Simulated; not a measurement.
Run report: Eu3Pd3H12N, geometry relaxation (part 3 of 3)

Continued. System: Eu3Pd3H12N (slab, 19 atoms in the cell). Method: DFT PBE-D3(BJ), scalar-relativistic, plane waves, PAW, spin-polarised; cutoff 420 eV, 2×2×1 k-mesh, Fermi–Dirac smearing of 0.1 eV, collinear spins. The structure derives from a Materials Project entry. The input holds or restrains some coordinates. It belongs to a series of runs on one base structure; here: start relaxed.

Geometry of the input (Å; fractional positions):
```
5.3615  0.0000  0.0000
2.6808  4.6432  0.0000
0.0000  0.0000  18.4721
Eu 0.3333  0.3333  0.1134
H  0.8333  0.8333  0.1134
H  0.8333  0.3333  0.1134
H  0.3333  0.8333  0.1134
Pd 0.0000  0.0000  0.0541
Eu 1.0000  1.0000  0.2319
H  0.5000  0.5000  0.2319
H  0.5000  1.0000  0.2319
H  1.0000  0.5000  0.2319
Pd 0.6667  0.6667  0.1726
Eu 0.6667  0.6667  0.3504
H  0.1667  0.1667  0.3504
H  0.1667  0.6667  0.3504
H  0.6667  0.1667  0.3504
Pd 0.3333  0.3333  0.2911
N  0.1547  0.9192  0.4278
H  0.0188  0.8572  0.4484
H  0.3519  0.7842  0.4484
H  0.0933  1.1163  0.4484
```

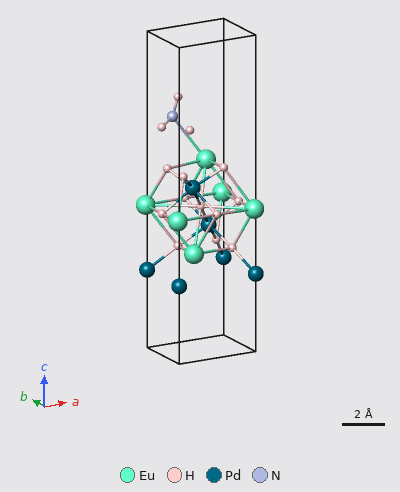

Fig. 1: The geometry at step 7 of the log (ball-and-stick view of the cell of the calculation, with the vacuum cut short, seen slightly off an axis).

### Output, continued
```
  k-point 1 ↑: bands = ["-81.6718", "-81.4417", "-80.2480", "-47.4310", "-47.4261", "-47.3501", "-47.2032", "-47.1962", "-47.1151", "-46.0406", "-46.0186", "-46.0173", "-38.0532", "-38.0400", "-37.8670", "-17.0458", "-16.9185", "-16.9015", "-16.8884", "-16.8199", "-16.7957", "-16.6107", "-16.5800", "-16.5121", "-15.8526", "-6.3054", "-6.0623", "-3.5198", "-3.3654", "-2.7404", "-2.7210", "-2.0867", "-1.8651", "-1.8341", "-1.5091", "-0.9011", "-0.7227", "-0.3264", "-0.0580", "0.0450", "0.1604", "0.2324", "0.4930", "1.1950", "1.2227", "1.2366", "1.4589", "1.6128", "2.0908", "2.4829", "2.7559", "2.9421", "2.9697", "2.9702", "2.9839", "2.9945", "3.0008", "3.0140", "3.0181", "3.0290", "3.0316", "3.0374", "3.0473", "3.0633", "3.0707", "3.0864", "3.0873", "3.0912", "3.1111", "3.1120", "3.1879", "3.2832", "4.4307", "4.5359", "4.9349", "5.1023", "5.2954", "5.4220", "5.8391", "5.8735", "5.9666", "6.0949", "6.2334", "6.5505", "7.2600", "7.3660", "7.5622", "7.6946", "7.8353", "8.2476", "8.4814"]
  k-point 2 ↑: bands = ["-81.6718", "-81.4417", "-80.2480", "-47.4309", "-47.4262", "-47.3501", "-47.2033", "-47.1961", "-47.1151", "-46.0406", "-46.0186", "-46.0174", "-38.0532", "-38.0400", "-37.8669", "-17.0282", "-16.9553", "-16.8938", "-16.8869", "-16.8225", "-16.7875", "-16.6056", "-16.5724", "-16.5200", "-15.8544", "-6.2920", "-6.0438", "-3.5150", "-3.3550", "-2.7404", "-2.7325", "-2.0707", "-1.9240", "-1.8857", "-1.4630", "-0.8791", "-0.7703", "-0.3699", "-0.0576", "0.0434", "0.1530", "0.2658", "0.4976", "1.1944", "1.2242", "1.2354", "1.4651", "1.6149", "2.0960", "2.4793", "2.7515", "2.9433", "2.9670", "2.9706", "2.9803", "2.9960", "2.9961", "3.0122", "3.0140", "3.0252", "3.0339", "3.0347", "3.0504", "3.0678", "3.0754", "3.0854", "3.0870", "3.1094", "3.1119", "3.1132", "3.1871", "3.2749", "4.4450", "4.5618", "4.9797", "5.0422", "5.2698", "5.5237", "5.8409", "5.8622", "5.9180", "6.1214", "6.2464", "6.7490", "7.2053", "7.4025", "7.4836", "7.6371", "8.0000", "8.2051", "8.3288"]
  k-point 3 ↓: bands = ["-81.6834", "-81.4659", "-80.2860", "-47.4434", "-47.4384", "-47.3616", "-47.2300", "-47.2225", "-47.1362", "-46.0768", "-46.0591", "-46.0579", "-35.0110", "-34.9980", "-34.8587", "-16.1081", "-14.7906", "-14.6984", "-14.6867", "-14.6161", "-14.5652", "-14.5147", "-14.3368", "-14.2961", "-14.2434", "-6.2897", "-6.0736", "-3.3933", "-3.2419", "-2.7240", "-2.6007", "-2.0455", "-1.8309", "-1.7550", "-1.4019", "-0.7971", "-0.6276", "-0.2686", "-0.0216", "0.0781", "0.1916", "0.2525", "0.5082", "1.2182", "1.2412", "1.2567", "1.5123", "1.6649", "2.2113", "2.6744", "3.0795", "4.5671", "5.0193", "5.2576", "5.3552", "5.6033", "5.7266", "5.9911", "6.2220", "6.3969", "6.4611", "6.7510", "6.8221", "7.1676", "7.3898", "7.4622", "7.4829", "7.5695", "7.5738", "7.5993", "7.6214", "7.6301", "7.6410", "7.6604", "7.6625", "7.6884", "7.7138", "7.7426", "7.7468", "7.7600", "7.7695", "7.8273", "7.8718", "7.9129", "7.9615", "7.9630", "8.2318", "8.4181", "8.4547", "8.7172", "8.8896"]
--- Relaxed structure (14 steps of the walk, 14 accepted, 0 SCFs on fresh bases) ---
  F+E_penalty+E_count = -47801.88676594 eV   max|allowed force component| = 1.616e-2 eV/Å
  atoms:
    - { symbol: Eu, position: [0.33333330000000005, 0.3333333, 0.11338270000000002] }
    - { symbol: H, position: [0.8333333000000003, 0.8333333, 0.11338270000000002] }
    - { symbol: H, position: [0.8333333000000002, 0.3333333, 0.11338270000000002] }
    - { symbol: H, position: [0.33333330000000017, 0.8333333, 0.11338270000000002] }
    - { symbol: Pd, position: [0.0, 0.0, 0.054135800000000005] }
    - { symbol: Eu, position: [0.9993648774762892, 0.9994655867321545, 0.2258124790482676] }
    - { symbol: H, position: [0.5028352686462337, 0.49858681428657486, 0.2249179384827992] }
    - { symbol: H, position: [0.5041957259738856, 0.9964447900412258, 0.22435854019878756] }
    - { symbol: H, position: [1.000404796822161, 0.500209782897053, 0.22326461419966567] }
    - { symbol: Pd, position: [0.6668247321022545, 0.666548574503011, 0.16435363013358056] }
    - { symbol: Eu, position: [0.673078777880743, 0.661623019867687, 0.33651112586727594] }
    - { symbol: H, position: [0.15361172712030813, 0.16829418896863166, 0.3314427604235853] }
    - { symbol: H, position: [0.15352855728083026, 0.675789515571785, 0.33346164433929293] }
    - { symbol: H, position: [0.6763677422315726, 0.1614381777699845, 0.33487161695422374] }
    - { symbol: Pd, position: [0.33680453071070104, 0.33182689773854585, 0.28938033849700684] }
    - { symbol: N, position: [0.39061362738373573, 0.8306489235506507, 0.4606250431075546] }
    - { symbol: H, position: [0.21673733403268247, 0.8315557170417114, 0.43650841236258686] }
    - { symbol: H, position: [0.42054559204845515, 0.7377596567373012, 0.5104727929692573] }
    - { symbol: H, position: [0.33256887485829345, 1.042046577574305, 0.4675108672325478] }
```

### Trajectory as extended XYZ (Å, eV, eV/Å), 5 of the 14 frames kept, from step=1 to step=14
```
19
Lattice="5.3615 0.0000 0.0000 2.6808 4.6432 0.0000 0.0000 0.0000 18.4721" Properties=species:S:1:pos:R:3:forces:R:3 step=1 energy=-47799.39514
Eu    2.6808    1.5477    2.0944   -0.0178   0.0104  -0.3620
H     6.7019    3.8693    2.0944    0.0225   0.0263   0.0191
H     5.3615    1.5477    2.0944   -0.0111  -0.0323   0.0184
H     4.0211    3.8693    2.0944   -0.0115   0.0067   0.0084
Pd    0.0000    0.0000    1.0000    0.0020   0.0001   1.4710
Eu    8.0423    4.6432    4.2832    0.0008  -0.0007  -0.0586
H     4.0211    2.3216    4.2832   -0.0471  -0.0538   0.0064
H     5.3615    4.6432    4.2832    0.0243   0.0705   0.0006
H     6.7019    2.3216    4.2832   -0.0334   0.0177  -0.0895
Pd    5.3615    3.0955    3.1888    0.0240  -0.0139  -0.4231
Eu    5.3615    3.0955    6.4721    0.0213   0.0119  -1.2646
H     1.3404    0.7739    6.4721    0.6261   0.8479  -1.4837
H     2.6808    3.0955    6.4721   -0.4112  -0.9644  -1.4234
H     4.0211    0.7739    6.4721   -0.0861   0.0498  -0.4563
Pd    2.6808    1.5477    5.3776   -0.1606   0.0891   1.3062
N     3.2936    4.2681    7.9021   -0.0385   0.1358   0.8400
H     2.3988    3.9802    8.2821   -0.3567  -0.2888   0.1835
H     3.9891    3.6410    8.2821    0.2190  -0.5212   1.3014
H     3.4929    5.1831    8.2821    0.2342   0.6091   0.4075
19
Lattice="5.3615 0.0000 0.0000 2.6808 4.6432 0.0000 0.0000 0.0000 18.4721" Properties=species:S:1:pos:R:3:forces:R:3 step=4 energy=-47801.06441
Eu    2.6808    1.5477    2.0944   -0.0363   0.0205  -0.5034
H     6.7019    3.8693    2.0944    0.0786   0.0510  -0.1593
H     5.3615    1.5477    2.0944   -0.0052  -0.0940  -0.1589
H     4.0211    3.8693    2.0944   -0.0594   0.0332  -0.1150
Pd    0.0000    0.0000    1.0000   -0.0127   0.0073   1.3386
Eu    8.0225    4.6535    4.1860   -0.0555   0.0286  -0.0405
H     4.0160    2.3117    4.2428   -0.0192  -0.0142  -0.0837
H     5.3676    4.6530    4.2410    0.0013   0.0225  -0.0819
H     6.6794    2.3350    4.1967   -0.0443   0.0264  -0.1693
Pd    5.3621    3.0952    3.0789    0.0107  -0.0070  -0.0836
Eu    5.2593    3.1511    6.2393   -0.1691   0.0885  -0.0266
H     1.3006    0.8877    6.1701   -0.2263  -0.0188  -0.1847
H     2.5649    3.0669    6.1773   -0.1041   0.1900  -0.2049
H     4.0194    0.7707    6.3117   -0.0265   0.0015  -0.1280
Pd    2.6790    1.5484    5.3810    0.0325  -0.0253  -0.1650
N     3.4686    4.1774    8.1512    0.3792  -0.7631   1.1069
H     2.4525    3.9582    8.2424    0.8800   0.0757  -0.2293
H     3.9846    3.5977    8.8620   -0.7490   0.6999  -0.0926
H     3.5791    5.1720    8.3958    0.1268  -0.3236  -0.0163
19
Lattice="5.3615 0.0000 0.0000 2.6808 4.6432 0.0000 0.0000 0.0000 18.4721" Properties=species:S:1:pos:R:3:forces:R:3 step=7 energy=-47801.74624
Eu    2.6808    1.5477    2.0944   -0.0780   0.0358  -0.6549
H     6.7019    3.8693    2.0944    0.0451   0.0588  -0.1781
H     5.3615    1.5477    2.0944   -0.0295  -0.0783  -0.1800
H     4.0211    3.8693    2.0944   -0.1308   0.0735  -0.1798
Pd    0.0000    0.0000    1.0000   -0.0050   0.0019   1.2675
Eu    7.9761    4.6748    4.1588    0.0049  -0.0012   0.0186
H     3.9864    2.3282    4.1910    0.0027   0.0129  -0.0713
H     5.3336    4.6615    4.1908   -0.0081  -0.0196  -0.0764
H     6.6543    2.3446    4.1302   -0.0047   0.0006  -0.0325
Pd    5.3481    3.1014    3.0577   -0.0186   0.0113  -0.0787
Eu    5.2302    3.1563    6.2416   -0.0100   0.0061   0.0770
H     1.2048    0.8654    6.1010   -0.1225  -0.0722   0.0292
H     2.5140    3.1496    6.1000   -0.0286   0.1499   0.0506
H     3.9619    0.7906    6.2439   -0.0163   0.0106  -0.0707
Pd    2.6170    1.5740    5.3253    0.0607  -0.0452   0.0443
N     3.7947    4.0180    8.3936   -0.4439  -0.4021   0.8959
H     2.8391    3.8253    8.0075    0.7664   0.0601   0.1565
H     3.8180    3.6728    9.3878   -0.0879   0.3877  -1.0014
H     3.8562    5.0436    8.4178    0.1034  -0.1891  -0.0131
19
Lattice="5.3615 0.0000 0.0000 2.6808 4.6432 0.0000 0.0000 0.0000 18.4721" Properties=species:S:1:pos:R:3:forces:R:3 step=11 energy=-47801.88377
Eu    2.6808    1.5477    2.0944   -0.0090  -0.0083  -0.6482
H     6.7019    3.8693    2.0944    0.1036   0.0624  -0.2187
H     5.3615    1.5477    2.0944   -0.0035  -0.1213  -0.2103
H     4.0211    3.8693    2.0944   -0.1100   0.0651  -0.2067
Pd    0.0000    0.0000    1.0000    0.0007  -0.0029   1.2661
Eu    8.0317    4.6405    4.1751    0.0296   0.0073  -0.0193
H     4.0319    2.3199    4.1451   -0.0061  -0.0055   0.0257
H     5.3693    4.6252    4.1361    0.0119   0.0003   0.0123
H     6.7032    2.3150    4.1217    0.0061   0.0122   0.0098
Pd    5.3612    3.0952    3.0333   -0.0067  -0.0054   0.0008
Eu    5.3914    3.0703    6.2071   -0.0344   0.0035   0.0140
H     1.2732    0.7740    6.1249    0.0133   0.0145  -0.0052
H     2.6185    3.1514    6.1658    0.0044  -0.0458  -0.0276
H     4.0602    0.7542    6.1786    0.0006  -0.0050   0.0116
Pd    2.6918    1.5452    5.3525   -0.0051   0.0030  -0.0303
N     4.3060    3.8210    8.4902   -0.0621   0.1450  -0.0285
H     3.3721    3.7958    8.0482    0.0860  -0.0035   0.0389
H     4.2304    3.4190    9.4252    0.0025  -0.0066   0.0069
H     4.5398    4.8155    8.5815   -0.0217  -0.1090   0.0086
19
Lattice="5.3615 0.0000 0.0000 2.6808 4.6432 0.0000 0.0000 0.0000 18.4721" Properties=species:S:1:pos:R:3:forces:R:3 step=14 energy=-47801.88677
Eu    2.6808    1.5477    2.0944   -0.0044  -0.0063  -0.6500
H     6.7019    3.8693    2.0944    0.1044   0.0626  -0.2182
H     5.3615    1.5477    2.0944   -0.0023  -0.1213  -0.2082
H     4.0211    3.8693    2.0944   -0.1026   0.0583  -0.1964
Pd    0.0000    0.0000    1.0000   -0.0025  -0.0018   1.2642
Eu    8.0374    4.6407    4.1712    0.0059   0.0040  -0.0014
H     4.0325    2.3150    4.1547   -0.0004  -0.0010   0.0010
H     5.3745    4.6267    4.1444   -0.0004   0.0017   0.0027
H     6.7046    2.3226    4.1242    0.0020  -0.0024   0.0002
Pd    5.3620    3.0949    3.0360   -0.0003   0.0001   0.0042
Eu    5.3824    3.0720    6.2161    0.0019   0.0002   0.0011
H     1.2747    0.7814    6.1224    0.0043  -0.0009  -0.0007
H     2.6348    3.1378    6.1597   -0.0028   0.0000  -0.0004
H     4.0591    0.7496    6.1858    0.0003  -0.0044  -0.0007
Pd    2.6953    1.5407    5.3455   -0.0037   0.0034   0.0020
N     4.3210    3.8569    8.5087   -0.0126  -0.0094  -0.0063
H     3.3912    3.8611    8.0632    0.0088   0.0162   0.0035
H     4.2325    3.4256    9.4295   -0.0002  -0.0089   0.0091
H     4.5765    4.8384    8.6359    0.0047   0.0099  -0.0057
```

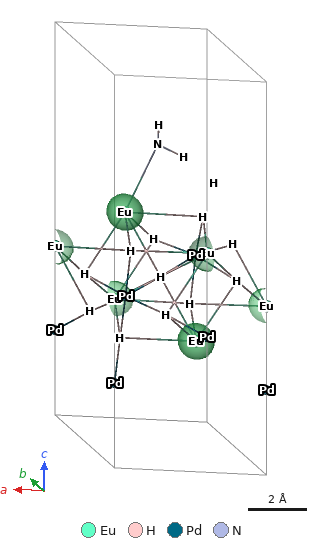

Fig. 2: Isosurfaces of the spin density at +1.5 (green) and −1.5 e/Å³ (red), seen at an oblique angle. Sticks mark near contacts. The cell of the calculation (19 atoms) carries 20.3 μB net. Only one sign reaches the isovalue. The plotted fields are those of the smooth pseudo-waves, so they aren't physical inside the PAW spheres.

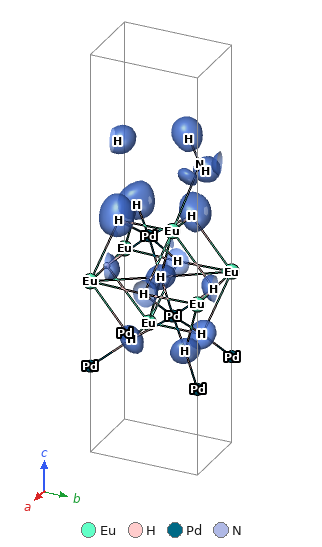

Fig. 3: Isosurface of the ELF at 0.9 (blue), seen slightly off an axis. Only the valence region is drawn (cores and ρ < 0.01 e/Å³ removed). Sticks mark near contacts. Pd–H (1.79 Å): the ELF climbs to about 1 towards the hydrogen.

The PBE-D3(BJ) relaxation behind this (19 atoms in its input) needed 2.2 min of wall time on 2 threads of Intel Xeon Platinum 8488C (Sapphire Rapids), with a peak memory of 1 GiB. Command: `dft run input.yaml --threads 2 --pin off --max-ram 5120MiB --backend cpu --events-out ev --progress --plain --runs-dir out`. The host was shared with other jobs. The program was a development build.
